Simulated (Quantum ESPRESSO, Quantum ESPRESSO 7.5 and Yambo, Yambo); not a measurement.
# BeTe (F-43m): G0W0 on several meshes in Yambo

Aim: the GW shift of BeTe (F-43m) against the k mesh.

Program: Quantum ESPRESSO 7.5 and Yambo 5.3.0. Level of theory: PBE and many-body steps on it, plane waves. Results are calculated unless marked as measured.

The database entry behind the starting cell differs from later determinations by our own check (an axis about 1.5 % short against later determinations), so it need not match the best structure at ambient conditions.

### 1. Set-up

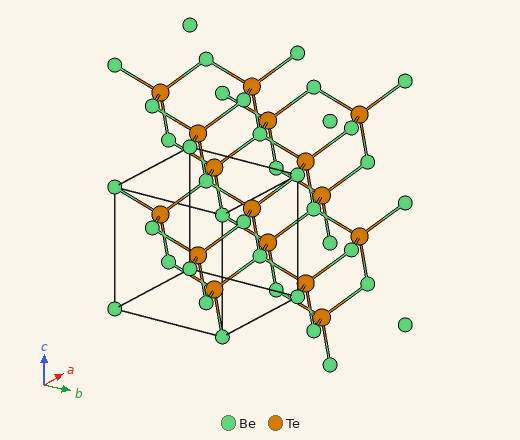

The cell as given, from a free direction (beryllium green, tellurium orange). 1×2×2 cells are drawn. This picture shows the conventional cell, with its axes. Bonds to atoms that aren't drawn are left out. Some periodic images of atoms are drawn too.

The cell and positions come from the Crystallography Open Database and are kept as given unless a step says otherwise. Spin-orbit coupling is left out unless a step names it.

### 2. Empty states on the mesh, 4×4×4 mesh, 515 bands

This step: Quantum ESPRESSO 7.5; DFT, PBE, plane waves, norm-conserving pseudopotentials.

The sums over transitions need many empty states on a uniform mesh; this step solves for them.

Input file pw.in:

```
&control
  calculation = 'nscf'
  prefix = 'x'
  outdir = 'o'
  pseudo_dir = 'pseudo'
/
&system
  ibrav = 0
  nat = 2
  ntyp = 2
  ecutwfc = 88.0
  nbnd = 515
  force_symmorphic = .true.
/
&electrons
  conv_thr = 1e-9
  electron_maxstep = 80
  diago_full_acc = .true.
  diago_thr_init = 5e-6
/
ATOMIC_SPECIES
  Be 9.012 Be.upf
  Te 127.6 Te.upf
CELL_PARAMETERS angstrom
  0.0000000000 2.7700000000 2.7700000000
  2.7700000000 0.0000000000 2.7700000000
  2.7700000000 2.7700000000 -0.0000000000
ATOMIC_POSITIONS crystal
  Be 0.0000000000 0.0000000000 0.0000000000
  Te 0.2500000000 0.2500000000 0.2500000000
K_POINTS automatic
  4 4 4 0 0 0
```

Command:

```sh
$ OMP_NUM_THREADS=1 mpirun -n 4 pw.x -nk 4 -in pw.in > pw.out
```

What it wrote:

```text
Program PWSCF v.7.5 starts

     This program is part of the open-source Quantum ESPRESSO suite
     for quantum simulation of materials; please cite
         "P. Giannozzi et al., J. Phys.:Condens. Matter 21 395502 (2009);
         "P. Giannozzi et al., J. Phys.:Condens. Matter 29 465901 (2017);
         "P. Giannozzi et al., J. Chem. Phys. 152 154105 (2020);
     in publications or presentations arising from this work. More details at

     Atomic positions and unit cell read from directory:
     o/x.save/

     Message from routine setup:
[...]
k =-0.3536-0.3536 0.3536 (  3996 PWs)   bands (ev):

[...]
71.7481  71.7481  72.3093  72.3093  72.7972  73.7089  73.7643  74.8678
     [... 53 further rows ...]
   294.4006 295.0328 295.0328 295.1141 295.3957 295.9249 295.9249 296.8193
   296.8193 297.3532 297.3532

          k = 0.3536 0.0000 0.0000 (  4016 PWs)   bands (ev):

     [... further k-points ...]

     highest occupied, lowest unoccupied level (ev):     9.4262   11.2895

     XML data file, pseudopotentials, collected wavefunctions

=------------------------------------------------------------------------------=
   JOB DONE.
=------------------------------------------------------------------------------=
```

Elapsed: 83 s, on 4 MPI ranks of Arm Neoverse V1, shared host; peak memory 1 GiB.

Numbers from this step:

* gap: 1.863 eV
* k of the valence top: 0, 0, 0
* k of the conduction bottom: 0, -0.5, -0.5
* least direct gap: 3.591 eV
* k points computed: 8
* lowest point of the top converged band, above the valence top: 279.3352 eV

On this mesh the gap is 1.863 eV.

The density comes from a self-consistent run that is not shown.

### 3. Conversion and set-up

This step: Yambo 5.3.0; conversion and set-up on PBE, plane waves, norm-conserving pseudopotentials.

The states are converted to the many-body program's format and the q mesh is built.

Command:

```sh
$ (cd o/x.save; p2y > p2y.log; mv SAVE ../..); yambo > setup.log
```

What it wrote:

```text
 Yambo, version 5.3.0

 [02] CORE Variables Setup
 =========================

  [02.01] Unit cells
  ==================

  Cell kind             :  FCC
  Atoms in the cell     :  Be  Te
  number of Be atoms    :  1
  number of Te atoms    :  1

  List of atomic masses
  Mass of Be    :  9.012000
  Mass of Te    :  127.6000

  List of atomic coordinates    : [cc]
  Be1       :  0.000000  0.000000  0.000000  order 1
  Te1       :  2.617271  2.617271  2.617271  order 2

  Alat factors          :  5.234541  5.234541  5.234541 [a.u.]
  Direct lattice volume :  286.8573 [a.u.]
[...]
==========================================

 IBZ Q-points                                      :   8
 BZ  Q-points                                      :   64

 K/Q-points units:
 rlu = crystal or reduced units; cc = cartesian coordinates; iku = interal k-units

 Q [1]          [rlu]:  0.000000  0.000000  0.000000
 Q [2]          [rlu]: -0.61447E-17 -0.61447E-17  0.25000
 Q [3]          [rlu]:  0.12289E-16  0.12289E-16 -0.50000
[...]
Q [7]          [rlu]: -0.44291E-16 -0.50000     -0.50000
 Q [8]          [rlu]:  0.250000 -0.500000 -0.250000

  [03.01] X indexes
  =================

   [03.01.01] Sigma indexes
   ========================

 [06] Game Over & Game summary
```

### 4. 4×4×4

Now the one-shot GW correction: screening in the RPA, then the self-energy of the levels asked for.

This step: G0W0 on PBE, plane waves, norm-conserving pseudopotentials.

Input file gw2.in:

```
HF_and_locXC
gw0
dyson
ppa
em1d
rim_cut
RandQpts= 1000000
RandGvec= 1 RL
EXXRLvcs= 88 Ry
VXCRLvcs= 352 Ry
Chimod= "HARTREE"
% BndsRnXp
 1 | 218 |
%
NGsBlkXp= 17 Ry
% LongDrXp
 1 | 1 | 1 |
%
% GbndRnge
 1 | 218 |
%
DysSolver= "n"
ExtendOut
PPAPntXp= 27.21138 eV
% QPkrange
 1 | 1 | 13 | 16 |
 7 | 7 | 13 | 16 |
%
```

Command:

```sh
$ OMP_NUM_THREADS=1 mpirun -n 4 yambo -F gw2.in -J gw2 -C gw2 > gw2.log
```

What it wrote:

```text
 Yambo, version 5.3.0

 [02] CORE Variables Setup
 =========================

  [... cell, symmetries and grids as in the set-up ...]

  [02.05] Energies & Occupations
  ==============================

  [X] === General ===
  [X] Electronic Temperature                        :  0.000000  0.000000 [eV K]
  [X] Bosonic    Temperature                        :  0.000000  0.000000 [eV K]
  [X] Finite Temperature mode                       : no
  [X] El. density                                   :  0.65870E+24 [cm-3]
  [X] Fermi Level                                   :  9.426233 [eV]

  [X] === Gaps and Widths ===
  [X] Conduction Band Min                           :  1.863269 [eV]
  [X] Valence Band Max                              :  0.000000 [eV]
  [X] Filled Bands                                  :  14
  [X] Empty Bands                                   :    15   515
  [X] Direct Gap                                    :  3.590531 [eV]
  [X] Direct Gap localized at k                     :  1
  [X] Indirect Gap                                  :  1.863269 [eV]
  [X] Indirect Gap between kpts                     :   1   7
  [X] Last valence band width                       :  3.442439 [eV]
  [X] 1st conduction band width                     :  3.467501 [eV]

 [03] Transferred momenta grid and indexing
 ==========================================

 IBZ Q-points                                      :   8
 BZ  Q-points                                      :   64

 K/Q-points units:
 rlu = crystal or reduced units; cc = cartesian coordinates; iku = interal k-units

 Q [1]          [rlu]:  0.000000  0.000000  0.000000
 Q [2]          [rlu]: -0.61447E-17 -0.61447E-17  0.25000
 Q [3]          [rlu]:  0.12289E-16  0.12289E-16 -0.50000
 Q [4]          [rlu]:  0.22146E-16  0.25000      0.25000
 Q [5]          [rlu]: -0.24636E-16  0.25000      0.50000
 Q [6]          [rlu]:  0.12289E-16  0.25000     -0.25000
 Q [7]          [rlu]: -0.44291E-16 -0.50000     -0.50000
 Q [8]          [rlu]:  0.250000 -0.500000 -0.250000

 [04] Coloumb potential Random Integration (RIM)
 ===============================================

  [04.01] RIM initialization
  ==========================

  * Diagonal components only detected *

  8 x (sBL volume)        :  0.108090 [a.u.]
  sBZ random points       :  1000000
  Points outside the sBZ  :   7987327
  RL volume               :  0.864716 [a.u.]
  Integrated volume       :  0.866088 [a.u.]

  [04.02] RIM integrals
  =====================

  Gamma point sphere radius             :  0.086406 [a.u.]
  Points outside the sphere             :   799513
  [Int_sBZ(q=0) 1/q^2]*(Vol_sBZ)^(-1/3) =:  7.764325
                                 should be <:  7.795600

  Summary of Coulomb integrals for non-metallic bands |Q|[au] RIM/Bare

  Q [1] 0.100000E-4 0.995988 * Q [2] 0.259879 1.065884
  Q [4] 0.300083 1.064810 * Q [6] 0.424381 1.027704
  Q [5] 0.497631 1.020409 * Q [3] 0.519759 1.018308
  Q [7] 0.600166 1.014905 * Q [8] 0.671006 1.011860

 [WARNING] [Xp] User bands 1-218 break level degeneracy

 [05] Dipoles
 ============

  [05.01] Setup: observables and procedures
  =========================================

 [06] Dynamic Dielectric Matrix (PPA)
 ====================================

 [WR./gw2//ndb.pp]---------------------------------------------------------------
  Brillouin Zone Q/K grids (IBZ/BZ)                :    8   64    8   64
  RL vectors                                       :   4909 [WF]
  Coulomb cutoff potential                         : none
  Electronic Temperature                           :  0.000000 [K]
  Bosonic    Temperature                           :  0.000000 [K]
  PPA    diel. fun.  energies                      : Perdew, Burke & Ernzerhof(X)+Perdew, Burke & Ernzerhof(C)
  wavefunctions                                    : Perdew, Burke & Ernzerhof(X)+Perdew, Burke & Ernzerhof(C)
  Global Gauge                                     : length
  X matrix size                                    :   339
  X band range                                     :    1  218
  X e/h energy range                               : -1.000000 -1.000000 [eV]
  X Time ordering                                  : R
  X Hxc Kernel                                     : HARTREE
  X Drude frequency                                :  0.000000  0.000000
  X poles                                          :  100.0000 [o/o]
  RL vectors in the sum                            :   4909
  [r,Vnl] included                                 : yes
  Field direction                                  :  0.577350E-5  0.577350E-5  0.577350E-5
  BZ energy Double Grid                            : no
  BZ energy DbGd points                            : 0
  BZ Q point size factor                           : -1.000000
  X Optical Averaged directions                    : none

 [07] Local Exchange-Correlation + Non-Local Fock
 ================================================

 [VXC] Plane waves :   31951
 [EXS] Plane waves :   4111

 QP @ state[ 1 ] K range:  1  1
 QP @ state[ 1 ] b range:  13  16
 QP @ state[ 2 ] K range:   7   7
 QP @ state[ 2 ] b range:  13  16

 [xc] Functional : Perdew, Burke & Ernzerhof(X)+Perdew, Burke & Ernzerhof(C)
 [xc] LIBXC used to calculate xc functional
  PP Number of Atomic Species                      :  2
  NLCC RL compoments                               :   31951
  PP Number of Atomic Species                      :  2
  NLCC RL compoments                               :   31951

 [xc] E_xc :  -22.89162 [Ha]
      E_xc :  -45.78324 [Ry]

  Local XC kind (lXC) : Perdew, Burke & Ernzerhof(X)+Perdew, Burke & Ernzerhof(C)
  Non-Local XC kind (nlXC) : Hartree-Fock

  Corrections @ K [1] :  [eV]
 <13|nlXC|13> = -15.26186  0.28052E-17 <13|lXC|13> = -13.56043  0.18882E-15
 <14|nlXC|14> = -15.26184  0.52186E-17 <14|lXC|14> = -13.56043 -0.18882E-15
 <15|nlXC|15> = -6.180801  0.12068E-17 <15|lXC|15> = -10.71164 -0.18882E-15
 <16|nlXC|16> = -6.180477  0.30969E-17 <16|lXC|16> = -10.71164 -0.94434E-16

  Corrections @ K [7] :  [eV]
 <13|nlXC|13> = -14.82236 -0.99391E-17 <13|lXC|13> = -12.03900  0.47204E-16
 <14|nlXC|14> = -14.82238  0.10482E-16 <14|lXC|14> = -12.03900 -0.16876E-20
 <15|nlXC|15> = -5.350428 -0.21803E-17 <15|lXC|15> = -9.219037  0.11801E-16
 <16|nlXC|16> = -5.993243 -0.51366E-17 <16|lXC|16> = -10.01849  0.94443E-16

 [08] Dyson equation: Newton solver
 ==================================

  [08.01] G0W0 (W PPA)
  ====================

  [  GW  ] Bands range     :    1  218
  [GW/PPA] G damping       :  0.100000 [eV]

  QP @ state[ 1 ] K range:  1  1
  QP @ state[ 1 ] b range:  13  16
  QP @ state[ 2 ] K range:   7   7
  QP @ state[ 2 ] b range:  13  16

   Sc/G bands                                       :    1  218
   Sc/G damping                                     :  0.100000 ev
   Sc bands terminator                              : no
   Sx RL components                                 :   4111

   QP @ state[ 1 ] K range                          :  1  1
   QP @ state[ 1 ] b range                          :  13  16
   QP @ state[ 2 ] K range                          :   7   7
   QP @ state[ 2 ] b range                          :  13  16
   GF energies kind                                 : Perdew, Burke & Ernzerhof(X)+Perdew, Burke & Ernzerhof(C)
   GF WF`s kind                                     : Perdew, Burke & Ernzerhof(X)+Perdew, Burke & Ernzerhof(C)
   Xs energies kind                                 : Perdew, Burke & Ernzerhof(X)+Perdew, Burke & Ernzerhof(C)
   Xs WF`s kind                                     : Perdew, Burke & Ernzerhof(X)+Perdew, Burke & Ernzerhof(C)

 [11] Game Over & Game summary
```

Numbers from this step:

| Quantity | Value |
| --- | --- |
| G0W0 gap on the points computed | 2.716 eV |
| starting gap on the mesh | 1.863 eV |
| k of the valence top | 0, 0, 0 |
| k of the conduction bottom | 0, -0.5, -0.5 |
| least direct G0W0 gap on the computed points | 4.680 eV |
| Z at the valence top | 0.8077 |
| Z at the conduction bottom | 0.8197 |

The gap on the mesh goes from 1.86 eV to 2.72 eV, a correction of +0.85 eV.

### 5. Empty states on the mesh, 2×2×2 mesh, 218 bands

This step: Quantum ESPRESSO 7.5; DFT, PBE, plane waves, norm-conserving pseudopotentials.

pw.in, as its differences from that of step 2:

```diff
@@ -11,3 +11,3 @@
   ecutwfc = 88.0
-  nbnd = 515
+  nbnd = 218
   force_symmorphic = .true.
@@ -31,2 +31,2 @@
 K_POINTS automatic
-  4 4 4 0 0 0
+  2 2 2 0 0 0
```

Command:

```sh
$ OMP_NUM_THREADS=1 mpirun -n 4 pw.x -nk 4 -in pw.in > pw.out
```

What it wrote:

```text
[banner, memory and clock lines left out]
Program PWSCF v.7.5 starts

     Atomic positions and unit cell read from directory:
     o/x.save/

     Message from routine setup:
     using ibrav=0 with symmetry is DISCOURAGED, use correct ibrav instead

     Message from routine divide_et_impera:
     suboptimal parallelization: some nodes have no k-points

     G-vector sticks info

     bravais-lattice index     =            0
     lattice parameter (alat)  =       7.4028  a.u.
     unit-cell volume          =     286.8573 (a.u.)^3
     number of atoms/cell      =            2
[...]
[... 16 further rows ...]
[...]
167.9425 168.0195

          k =-0.3536-0.3536 0.3536 (  3996 PWs)   bands (ev):

[...]
[... 16 further rows ...]
[...]
160.5900 161.3660

          k =-0.7071 0.0000 0.0000 (  3984 PWs)   bands (ev):

[...]
70.2461  70.5193  71.4884  72.1914  72.2815  72.2815  74.0404  74.2972
     [... 16 further rows ...]
   155.6512 155.6512 156.5935 157.8130 157.8130 158.4476 160.9196 161.1787
   161.3394 161.3394

     highest occupied, lowest unoccupied level (ev):     9.4262   11.2895

     XML data file, pseudopotentials, collected wavefunctions
```

Wall time 11 s (4 MPI ranks); peak memory 0.42 GiB; 43 s of CPU time.

This step gave:

* gap: 1.863 eV
* k of the valence top: 0, 0, 0
* k of the conduction bottom: 0, -0.5, -0.5
* least direct gap: 3.591 eV
* k points computed: 3
* lowest point of the top converged band, above the valence top: 151.9132 eV

On this mesh the gap is 1.863 eV.

### 6. Conversion and set-up

This step: Yambo 5.3.0; conversion and set-up on PBE, plane waves, norm-conserving pseudopotentials.

Command:

```sh
$ (cd o/x.save; p2y > p2y.log; mv SAVE ../..); yambo > setup.log
```

What it wrote:

```text
 Yambo, version 5.3.0

 [02] CORE Variables Setup
 =========================

  [02.01] Unit cells
  ==================

  Cell kind             :  FCC
  Atoms in the cell     :  Be  Te
  number of Be atoms    :  1
  number of Te atoms    :  1

  List of atomic masses
  Mass of Be    :  9.012000
  Mass of Te    :  127.6000

  List of atomic coordinates    : [cc]
  Be1       :  0.000000  0.000000  0.000000  order 1
  Te1       :  2.617271  2.617271  2.617271  order 2

  Alat factors          :  5.234541  5.234541  5.234541 [a.u.]
  Direct lattice volume :  286.8573 [a.u.]
[...]
0.000000  0.000000  0.000000  0.000000  0.000000  0.000000  0.000000  0.000000

 [03] Transferred momenta grid and indexing
 ==========================================

 IBZ Q-points                                      :  3
 BZ  Q-points                                      :   8

 K/Q-points units:
 rlu = crystal or reduced units; cc = cartesian coordinates; iku = interal k-units

 Q [1]          [rlu]:  0.000000  0.000000  0.000000
 Q [2]          [rlu]:  0.12289E-16  0.12289E-16 -0.50000
 Q [3]          [rlu]: -0.44291E-16 -0.50000     -0.50000

  [03.01] X indexes
  =================

   [03.01.01] Sigma indexes
   ========================

 [06] Game Over & Game summary
```

### 7. 2×2×2

This step: G0W0 on PBE, plane waves, norm-conserving pseudopotentials.

gw11.in, as its differences from gw2.in of step 4:

```diff
@@ -26,3 +26,3 @@
  1 | 1 | 13 | 16 |
- 7 | 7 | 13 | 16 |
+ 3 | 3 | 13 | 16 |
 %
```

Command:

```sh
$ OMP_NUM_THREADS=1 mpirun -n 4 yambo -F gw11.in -J gw11 -C gw11 > gw11.log
```

What it wrote:

```text
 Yambo, version 5.3.0

 [02] CORE Variables Setup
 =========================

  [... cell, symmetries and grids as in the set-up ...]

  [02.05] Energies & Occupations
  ==============================

  [X] === General ===
  [X] Electronic Temperature                        :  0.000000  0.000000 [eV K]
  [X] Bosonic    Temperature                        :  0.000000  0.000000 [eV K]
  [X] Finite Temperature mode                       : no
  [X] El. density                                   :  0.65870E+24 [cm-3]
  [X] Fermi Level                                   :  9.426233 [eV]

  [X] === Gaps and Widths ===
  [X] Conduction Band Min                           :  1.863269 [eV]
  [X] Valence Band Max                              :  0.000000 [eV]
  [X] Filled Bands                                  :  14
  [X] Empty Bands                                   :   15  218
  [X] Direct Gap                                    :  3.590531 [eV]
  [X] Direct Gap localized at k                     :  1
  [X] Indirect Gap                                  :  1.863269 [eV]
  [X] Indirect Gap between kpts                     :  1  3
  [X] Last valence band width                       :  2.827531 [eV]
  [X] 1st conduction band width                     :  1.727261 [eV]

 [03] Transferred momenta grid and indexing
 ==========================================

 IBZ Q-points                                      :  3
 BZ  Q-points                                      :   8

 K/Q-points units:
 rlu = crystal or reduced units; cc = cartesian coordinates; iku = interal k-units

 Q [1]          [rlu]:  0.000000  0.000000  0.000000
 Q [2]          [rlu]:  0.12289E-16  0.12289E-16 -0.50000
 Q [3]          [rlu]: -0.44291E-16 -0.50000     -0.50000

 [04] Coloumb potential Random Integration (RIM)
[...]
[Hartree-Fock] El. density                        :  0.65870E+24 [cm-3]
  [Hartree-Fock] Fermi Level                        :  9.426233 [eV]

  [Hartree-Fock] === Gaps and Widths ===
  [Hartree-Fock] Conduction Band Min                :  3.231991 [eV]
  [Hartree-Fock] Valence Band Max                   : -1.214365 [eV]
  [Hartree-Fock] Filled Bands                       :  14
  [Hartree-Fock] Empty Bands                        :   15  218
  [Hartree-Fock] Direct Gap                         :  4.446355 [eV]
  [Hartree-Fock] Direct Gap localized at k          :  2
  [Hartree-Fock] Indirect Gap                       :  4.446355 [eV]
  [Hartree-Fock] Indirect Gap between kpts          :  2  2
  [Hartree-Fock] Last valence band width            :  4.316745 [eV]
  [Hartree-Fock] 1st conduction band width          :  5.411164 [eV]

 [08] Dyson equation: Newton solver
 ==================================

  [08.01] G0W0 (W PPA)
  ====================

  [  GW  ] Bands range     :    1  218
  [GW/PPA] G damping       :  0.100000 [eV]

  QP @ state[ 1 ] K range:  1  1
  QP @ state[ 1 ] b range:  13  16
  QP @ state[ 2 ] K range:  3  3
  QP @ state[ 2 ] b range:  13  16

   Sc/G bands                                       :    1  218
   Sc/G damping                                     :  0.100000 ev
   Sc bands terminator                              : no
   Sx RL components                                 :   4111

   QP @ state[ 1 ] K range                          :  1  1
   QP @ state[ 1 ] b range                          :  13  16
   QP @ state[ 2 ] K range                          :  3  3
   QP @ state[ 2 ] b range                          :  13  16
   GF energies kind                                 : Perdew, Burke & Ernzerhof(X)+Perdew, Burke & Ernzerhof(C)
   GF WF`s kind                                     : Perdew, Burke & Ernzerhof(X)+Perdew, Burke & Ernzerhof(C)
   Xs energies kind                                 : Perdew, Burke & Ernzerhof(X)+Perdew, Burke & Ernzerhof(C)
   Xs WF`s kind                                     : Perdew, Burke & Ernzerhof(X)+Perdew, Burke & Ernzerhof(C)

 [11] Game Over & Game summary
```

This step gave:

- G0W0 gap on the points computed: 2.590 eV
- starting gap on the mesh: 1.863 eV
- k of the valence top: 0, 0, 0
- k of the conduction bottom: 0, -0.5, -0.5
- least direct G0W0 gap on the computed points: 4.639 eV
- Z at the valence top: 0.8123
- Z at the conduction bottom: 0.8258

Against G0W0 in Yambo (4×4×4 mesh, 218 bands, screening to 231.3 eV, Godby-Needs plasmon pole), the gap moves by −0.126 eV.

[end of part 1 of 2]

[Paths, hosts, dates, memory and timing lines, banners, echoed tables and standing remarks are left out of the program output.]

[Logs are printed without paths, hosts, clocks, repeated set-up lines and the standing remarks that a program may print on its own settings, such as how far it seeks lower states.]

[Runs of the session that timed out or met a known fault of the program may be left out.]

[Hosts, paths, dates, database ids (printed as entryN), source tags and the programs' standing remarks are cut or masked in the printed files.]
